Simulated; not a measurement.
# The self-interstitial O_i (9-fold void) in Na2CrO4 (Cmcm) at charge 0, part 2 of 2

How does the lattice of Na2CrO4 (Cmcm) respond to O_i (9-fold void) at charge 0, and which states lie at the filling edge? The model is a cell of 56 host atoms with 1 O put in.

Plane-wave PAW DFT, PBEsol and r2SCAN; relaxation and single points of a defect supercell.

So far: Set-up; Relaxation, PBEsol.

**2. Relaxation, PBEsol (continued)**

Level of this step: plane-wave PAW DFT, PBEsol; relaxation of all atoms of a defect supercell.

Relaxation path:

```
step  energy less that of the first step (eV)  largest force component (eV/Å)
   1                                   0.0000                          5.5830
   2                                  -1.6410                          2.5601
   3                                  -2.7477                          1.9520
   4                                  -3.6579                          2.5147
   5                                  -4.1263                          1.5398
   6                                  -4.3722                          0.7533
   7                                  -4.5351                          0.4278
   8                                  -4.6306                          0.5468
   9                                  -4.6720                          0.5512
  10                                  -4.6045                          2.1189
  11                                  -4.7192                          0.2354
  12                                  -4.7411                          0.0491
  13                                  -4.7424                          0.2075
  14                                  -4.6632                          1.1928
  15                                  -4.7473                          0.0640
  16                                  -4.7497                          0.0611
  17                                  -4.7502                          0.0291
  18                                  -4.7504                          0.0186
```

Relaxation steps 10, 14 were tried and not accepted.

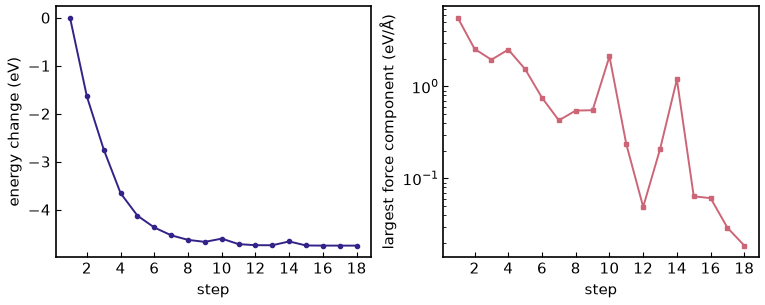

Energy and largest force along the relaxation.

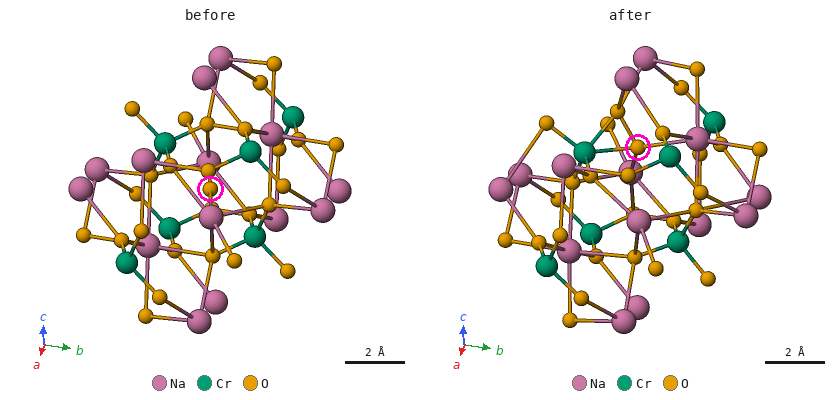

Before and after: the atoms that start within 5 Å of the centre. O57, which moves most, is ringed if it is among them.

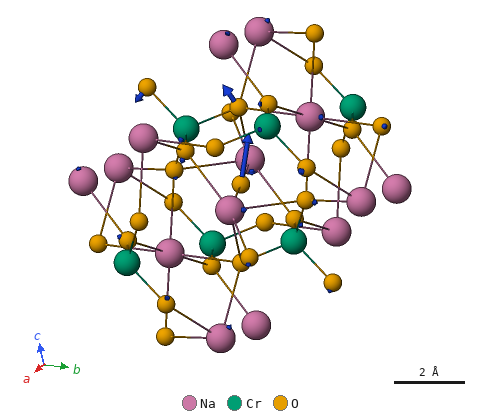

Displacements in the relaxation from the typed sites near the centre, scaled, the mean shift taken out; the longest in the cell stands for 1.59 Å.

The atoms that moved most (Å, from the sites as typed, ahead of the random displacement, the mean shift of all atoms taken out):

```
atom      dx      dy      dz  length
 O57   1.132   0.133  -1.104   1.587
 O42   0.167   0.564  -0.468   0.752
 O30  -0.387   0.099   0.155   0.429
 O37  -0.192  -0.082  -0.094   0.229
 Na1  -0.141  -0.156   0.074   0.222
 Na5   0.163  -0.069   0.119   0.213
 O33  -0.170  -0.010   0.118   0.207
 Na8   0.089   0.029   0.183   0.206
```

The largest force component ends at 0.0186 eV/Å, within the tolerance of 0.02 eV/Å. The energy fell by 4.75 eV, counted from the randomly displaced start.

Neighbours of O57 at the end:

```
atom  distance (Å)
 O42         1.452
Cr17         1.919
Na14         2.315
 Na1         2.343
 O49         2.614
 O33         2.729
 O35         3.057
 O53         3.093
Na12         3.134
```

Among the atoms that came to bonding distance: O42–O57 1.45 Å (from 2.22).

**3. Levels and charges at this geometry**

The relaxed structure is kept and the sampling changed to a 2×2×2 shifted mesh. This run also reports how far each state near the gap is spread.

The sampling is now a 2×2×2 shifted mesh.

The input, q0.point/input.yaml:

```yaml
crystal:
  checkpoint: "../q0.relax.run"
  host: checkpoint
basis:
  ecutwfc: 420
  xc_grid: 2
hamiltonian:
  xc: pbesol
kpoints:
  mp_grid: { grid: [2, 2, 2], shift: [0.5, 0.5, 0.5] }
scf:
  occupations: { method: fermi_dirac, width: 0.01 }
  max_iter: 80
output:
  forces: true
  eigenvalues: true
  charged_corrections:
    epsilon: [2.9, 2.85, 2.9]
    static_epsilon: [25.64, 6.29, 5.31]
    defect_position: [0.240385, 0.250146, 0.249854]
  eigenstates: { localisation: true }
  populations: true
  band_densities: [{ bands: [v1, v1] }, { bands: [c1, c1] }]
  write_density: true
  write_potential: true
  volumetric_format: npy
checkpoint:
  read: "../q0.relax.run"
  write: "../q0.point.run"
  compress: false
  write_wavefunctions: false
  write_every: 100000
```

Started as:

```bash
> dft run input.yaml --threads 4 --pin off --max-ram 7536MiB --backend cpu --events-out ev --progress --plain --runs-dir out
```

Numbers of over 12 decimals in the logs are rounded to 6 here.

The program printed:

```text
[...]
crystal.checkpoint: the structure is that of <dir>, a `relax` run, at its step 18: its result, under pbesol at a charge of 0 e; 57 atoms read, 0 with a starting moment; crystal.structure_sha256 for this input is
[...]
Crystal: 57 atoms, lattice volume = 765.989 Å³
Basis set: ecut = 420 eV, 15027 PW (Γ), exchange–correlation on 160×128×150 points (8 copies of the dense FFT grid, shifted against one another)
Bands: 284, of which v1, the nominal top of the filled ones, is band 227 counted from 1 (226 counted from 0)
Symmetry: 1 space group operations
[...]
k-points: 4 of 8 (time reversal used)
[...]
Stability of the state it starts from, as read at its close in the unpolarized treatment: not read negative (Ritz values of 1 − χ₀K, real part plus size of imaginary part, from 1.1 to 1.2, by its mixing steps under no symmetry)
[...]
iter 1 solved again at ethr=2.12e-7 eV; its pass at ethr=3.10e-3 eV (dr2=9.61e-4 eV) is discarded
[...]
SCF iter   8: F=-68940.005394 eV  HF=-68940.005394 eV  |F-HF|=7.86e-10  |Δ(HF+E_count)|=   3.49e-9  Δρ=1.54e-6  dr2=2.08e-8  ethr=2.20e-11  ⟨swp⟩=7.0  Hψ=5246  notcnv=0
SCF 1 converged in 8 iterations: F = -68940.005394 eV  dr2 = 2.08e-8
[...]
SCF converged after 8 iterations
Free energy (F): -68940.005394 eV
[...]
Internal energy: -68940.005394 eV  (E = F + TS)
E sigma→0 (E₀):  -68940.005394 eV
Fermi energy:    4.725309 eV
[...]
--- Forces (eV/Å), atoms counted from 1 ---
  atom   1  Na     0.00048816    -0.00091922    -0.00121356
  atom   2  Na    -0.00013238     0.00024520     0.00488601
  [... 2 atoms left out ...]
  atom   5  Na     0.00049568    -0.00105275     0.00065921
  [... 11 atoms left out ...]
  atom  17  Cr    -0.00001464    -0.00089874    -0.00816966
  [... 3 atoms left out ...]
  atom  21  Cr     0.00433513    -0.00401272     0.00486720
  [... 3 atoms left out ...]
  atom  25  O     -0.00584717    -0.00050504    -0.00654387
  [... 7 atoms left out ...]
  atom  33  O      0.00797749     0.00186561     0.00084509
  [... 12 atoms left out ...]
  atom  46  O      0.00145100    -0.00123856    -0.00050702
  [... 2 atoms left out ...]
  atom  49  O     -0.00288903     0.00082443     0.00153094
  [... 3 atoms left out ...]
  atom  53  O     -0.00058946     0.00592779    -0.00142219
  [... 3 atoms left out ...]
  atom  57  O     -0.00271983     0.01699532    -0.01748086
  max |Σ_I F_I| component: 2.60e-5 eV/Å
--- Band table (eV) ---
[...]
[... further k-points left out ...]
--- Löwdin populations: 57 sites ---
  site symbol       q [e]
     0     Na      8.2344
     1     Na      8.2267
  [... 2 atoms left out ...]
     4     Na      8.2209
  [... 11 atoms left out ...]
    16     Cr     12.7374
  [... 3 atoms left out ...]
    20     Cr     12.7489
  [... 3 atoms left out ...]
    24      O      6.6026
  [... 7 atoms left out ...]
    32      O      6.5293
  [... 12 atoms left out ...]
    45      O      6.6731
  [... 2 atoms left out ...]
    48      O      6.6308
  [... 3 atoms left out ...]
    52      O      6.6619
  [... 3 atoms left out ...]
    56      O      6.4153
  spilling = 0.004169 (of n_electrons = 454.000000)
--- Band densities, each state counted as filled ---
  window                                       electrons  max residual (eV)  cut levels
  bands: [v1, v1]                               2.000000            9.9e-10           0
  bands: [c1, c1]                               2.000000             7.5e-5           0
```

Wall time 50 s (4 threads of Arm Neoverse V2, shared host); peak memory 4 GiB; 3.3 min of CPU time.

Reading the cycles: dr2 is the Hartree energy of the density residual (eV), the measure of convergence; HF is the Harris–Foulkes estimate of the energy, which meets the free energy F at convergence.

Under PBEsol at a 2×2×2 shifted mesh the largest force component on this structure is 0.02 eV/Å.

States next to the filling edge at the first k-point, on the run's own zero (eigenstates.tsv). The participation number counts the atoms that a state is spread over, of 57; bands count from 0.

```
spin  band  energy (eV)  occupation  participation  largest share on  share
both   221        2.803        2.00           16.4               O35   0.12
both   222        2.827        2.00           18.6               O32   0.11
both   223        2.840        2.00           21.2               O32   0.09
both   224        2.970        2.00           26.2               O32   0.07
both   225        3.118        2.00            6.5               O30   0.25
both   226        3.842        2.00            2.5               O57   0.51
both   227        5.606        0.00            2.9              Cr17   0.56
both   228        5.907        0.00           16.2              Cr22   0.13
both   229        5.932        0.00           15.7              Cr18   0.15
both   230        6.024        0.00           13.6              Cr21   0.16
both   231        6.041        0.00            7.9              Cr17   0.31
```

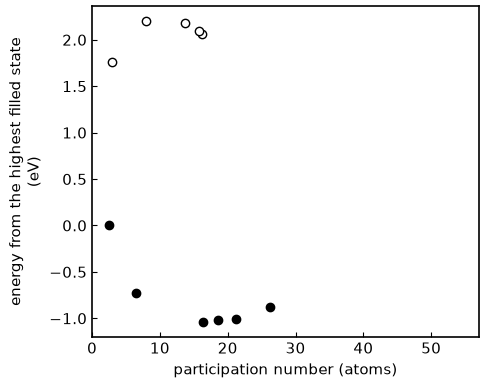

States next to the filling edge at the first k-point: energy against spread. Filled marks are occupied, open marks empty.

Under PBEsol at the first k-point of a 2×2×2 shifted mesh, the highest filled state is spread over 3 of 57 atoms, and the lowest empty one, 1.76 eV above it, is spread over 3 of 57 atoms.

Löwdin populations of the atoms near the centre, and their excess over far atoms of the same element, which can also hold differences between inequivalent host sites (the log counts sites from 0):

```
atom  distance from the centre (Å)  electrons  excess
 O57                          1.58      6.415  -0.232
Cr17                          2.18     12.737  -0.012
 O49                          2.20      6.631  -0.016
 O46                          2.21      6.673   0.026
Cr21                          2.30     12.749   0.000
 O25                          2.40      6.603  -0.044
 O33                          2.40      6.529  -0.118
 Na1                          2.40      8.234   0.000
```

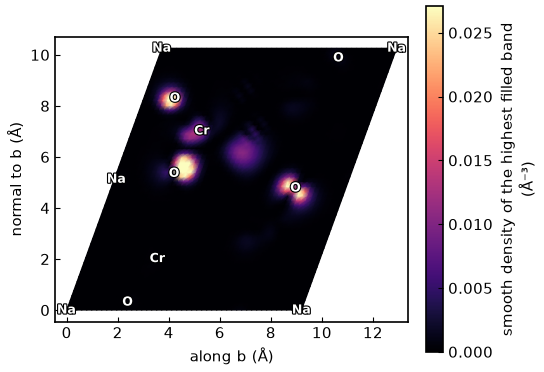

Smooth density of the highest filled band in the bc plane at fractional x = 0.240, through the centre, with atoms of Na and Cr and O within 0.45 Å of it.

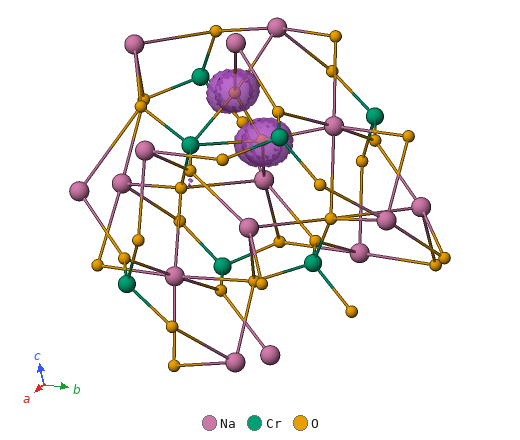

Surface of smooth density of the highest filled band = 0.095 Å⁻³, which holds about 70 % of the integral of its size. Atoms within 5.5 Å of the centre are drawn.

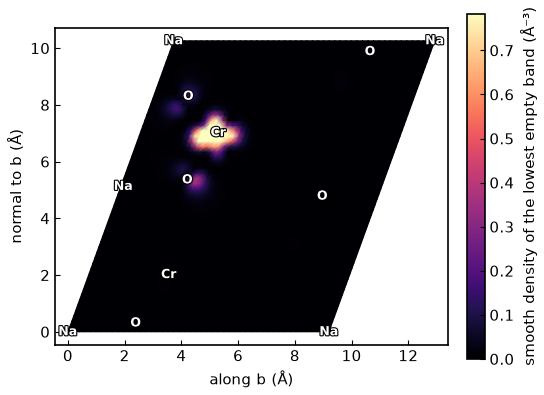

Smooth density of the lowest empty band in the bc plane at fractional x = 0.240, through the centre, with atoms of Na and Cr and O within 0.45 Å of it.

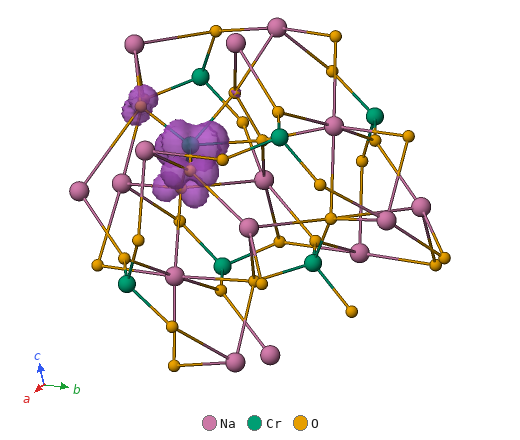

Surface of smooth density of the lowest empty band = 0.075 Å⁻³, which holds about 70 % of the integral of its size. Atoms within 5.5 Å of the centre are drawn.

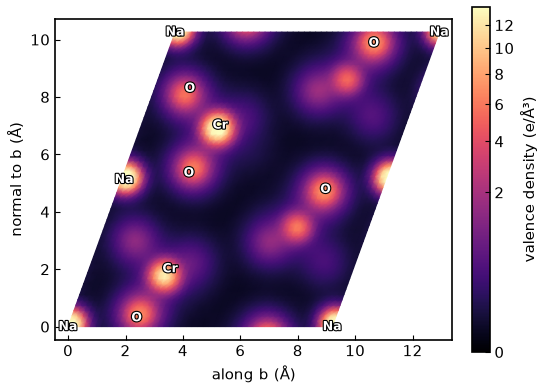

Valence density in the bc plane at fractional x = 0.240, through the centre, with atoms of Na and Cr and O within 0.45 Å of it. It is the smooth field of the valence electrons, not physical close to the nuclei. The colour scale is stretched toward low values.

**4. Single point on the relaxed structure, r2SCAN**

r2SCAN on the same structure is run to see how far the result rests on the functional, though not on the errors that semilocal functionals share; the sampling changes too, to one point at (¼, ¼, ¼), so differences hold both changes.

The sampling is now one point at (¼, ¼, ¼).

The input, q0.r2scan/input.yaml:

```yaml
crystal:
  checkpoint: "../q0.relax.run"
  host: checkpoint
basis:
  ecutwfc: 500
  xc_grid: 2
hamiltonian:
  xc: r2scan
kpoints:
  mp_grid: { grid: [1, 1, 1], shift: [0.25, 0.25, 0.25] }
scf:
  occupations: { method: fermi_dirac, width: 0.01 }
  max_iter: 80
output:
  forces: true
  eigenvalues: true
  charged_corrections:
    epsilon: [2.9, 2.85, 2.9]
    static_epsilon: [25.64, 6.29, 5.31]
    defect_position: [0.240385, 0.250146, 0.249854]
checkpoint:
  write: "../q0.r2scan.run"
  compress: false
  write_wavefunctions: false
  write_every: 100000
```

The program printed:

```text
[...]
Crystal: 57 atoms, lattice volume = 765.989 Å³
Basis set: ecut = 500 eV, 19465 PW (Γ), exchange–correlation on 180×144×160 points (8 copies of the dense FFT grid, shifted against one another)
Bands: 284, of which v1, the nominal top of the filled ones, is band 227 counted from 1 (226 counted from 0)
Symmetry: 1 space group operations
[...]
k-points: 1
[...]
SCF iter   1: F=—  HF=-69671.422467 eV  |F-HF|=—  |Δ(HF+E_count)|=         —  Δρ=2.72e-2  dr2=6.79e0  dr2_τ=2.62e0  ethr=1.77e-3  ⟨swp⟩=5.0  Hψ=901  notcnv=0  defer=40
[...]
SCF iter   4: F=—  HF=-69671.263401 eV  |F-HF|=—  |Δ(HF+E_count)|=   2.91e-2  Δρ=4.24e-3  dr2=1.43e-1  dr2_τ=7.47e-3  ethr=5.11e-5  ⟨swp⟩=3.0  Hψ=538  notcnv=0  defer=32
[...]
Internal energy: -69671.249889 eV  (E = F + TS)
E sigma→0 (E₀):  -69671.249889 eV
Fermi energy:    4.467717 eV
[...]
--- Forces (eV/Å), atoms counted from 1 ---
  atom   1  Na    -0.01024891    -0.01554816     0.00546579
  atom   2  Na     0.00254379    -0.02014369    -0.00047824
  [... 2 atoms left out ...]
  atom   5  Na     0.00915683     0.01350301    -0.00093326
  [... 11 atoms left out ...]
  atom  17  Cr    -0.11357502     0.09427919     0.06495940
  [... 3 atoms left out ...]
  atom  21  Cr     0.01216423    -0.06305345    -0.00894378
  [... 3 atoms left out ...]
  atom  25  O      0.00027320     0.08799777     0.11098734
  [... 7 atoms left out ...]
  atom  33  O      0.02471840    -0.09030369    -0.15437457
  [... 12 atoms left out ...]
  atom  46  O      0.08662972    -0.05415350     0.00745544
  [... 2 atoms left out ...]
  atom  49  O      0.08977553     0.07658700    -0.02114956
  [... 3 atoms left out ...]
  atom  53  O     -0.10317667    -0.04382905     0.00110791
  [... 3 atoms left out ...]
  atom  57  O     -0.01819894    -0.04925839     0.04825394
  max |Σ_I F_I| component: 4.07e-3 eV/Å
--- Band table (eV) ---
[...]
[key lines of the parts left out:]
SCF converged after 15 iterations
Free energy (F): -69671.249889 eV
```

The job ended after 30 s (4 threads; peak memory 2 GiB).

Under r2SCAN at one point at (¼, ¼, ¼) the largest force component on this structure is 0.15 eV/Å, so it isn't at rest in these settings. Filled and empty levels lie 2.05 eV apart, against 1.76 eV under PBEsol at the same k-points.

**5. What came out**

```json
{"charge": "0", "total moment": "none, the run has no spin polarisation", "energy gained in the first finished relaxation of this state as set up": "4.75 eV, from the start as set up", "largest displacement from the places given at the start (PBEsol)": "1.59 Å", "neighbours of O57 (PBEsol)": "O 1.45, Cr 1.92, Na 2.31, Na 2.34, O 2.61, O 2.73 Å", "highest filled state at the first k-point": "spread over 3 of 57 atoms", "lowest empty state at the first k-point": "1.76 eV above it, spread over 3 of 57 atoms"}
```

**Reading.** At charge 0 the cell relaxes by 4.75 eV from its start (a figure that depends in part on that start) in its first finished relaxation; after the last one (PBEsol) atoms stand up to 1.59 Å from the places given at the start; at the first k-point the highest filled state is spread over 3 of 57 atoms and the lowest empty one lies 1.76 eV above it. The energy fell by 4.750 eV from the randomly displaced start; against the sites as typed, O57 ends farthest off, by 1.59 Å, once the mean shift is taken out. O57 ends 1.58 Å from where it was put, so the defect's name tells the start alone. Limits: PBEsol makes the gap too small and tends to spread out bound carriers.

[Logs are printed without paths, hosts, clocks, repeated set-up lines and the standing remarks that a program may print on its own settings, such as how far it seeks lower states.]

[Hosts, paths, dates, database ids (printed as entryN), source tags and the programs' standing remarks are cut or masked in the printed files.]

[A defect's name tells the site on which it was built; relaxed atoms can leave that site.]

[For some hosts the program warned that the k-mesh of the response run may be too coarse for force constants and the static dielectric constant; such warnings are not shown here.]
